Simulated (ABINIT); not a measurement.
# Band structure of TaAgO₃

TaAgO₃ in the cubic space group Pm3̄m, a = 3.999 Å. The plot shows bands taken from a PBEsol calculation by ABINIT (a plane-wave cutoff of 1007 eV). Dots are the computed points. Zero is the top of the valence band.

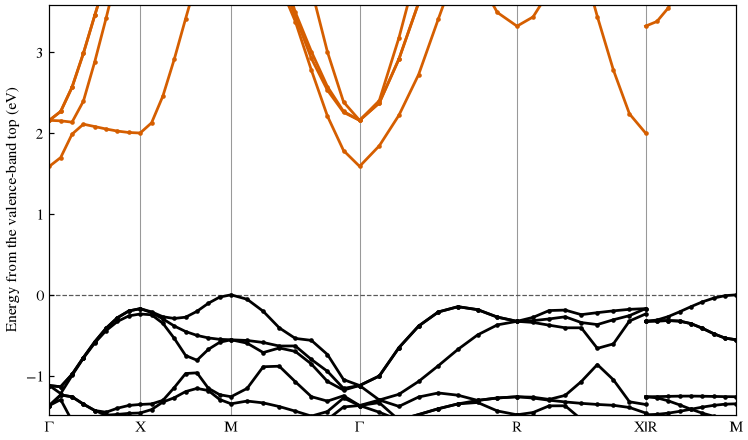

Along this path the valence-band top lies at M and the conduction-band bottom at Γ. The gap between them is 1.59 eV and indirect; the smallest vertical gap is 2.17 eV, at X. PBEsol as a rule gives too small a gap, so the measured one is probably larger. The run leaves out spin–orbit coupling, which for Ta splits and shifts bands noticeably. The structure is taken as given: this run doesn't tell whether it is the form that the compound takes at room conditions.

| point | highest filled (eV) | lowest empty (eV) | difference (eV) |
| --- | --- | --- | --- |
| Γ | −1.12 | 1.59 | 2.71 |
| X | −0.17 | 2.00 | 2.17 |
| M | 0.00 | 4.69 | 4.69 |
| R | −0.33 | 3.32 | 3.65 |

Some of these levels lie outside the frame of the plot.

Wall times in the study that this comes from, which may hold more runs than are used here (ABINIT, PBEsol, TaAgO3, 5 atoms, cutoff 37 Ha), all on 4 MPI ranks of AMD EPYC 7571, shared host:

| run | k-mesh | wall time |
| --- | --- | --- |
| SCF | 6×6×6 | 87 s |
| bands | – | 99 s |

Each time is that of one step. Some steps read the files of earlier runs, which need not all be listed here.
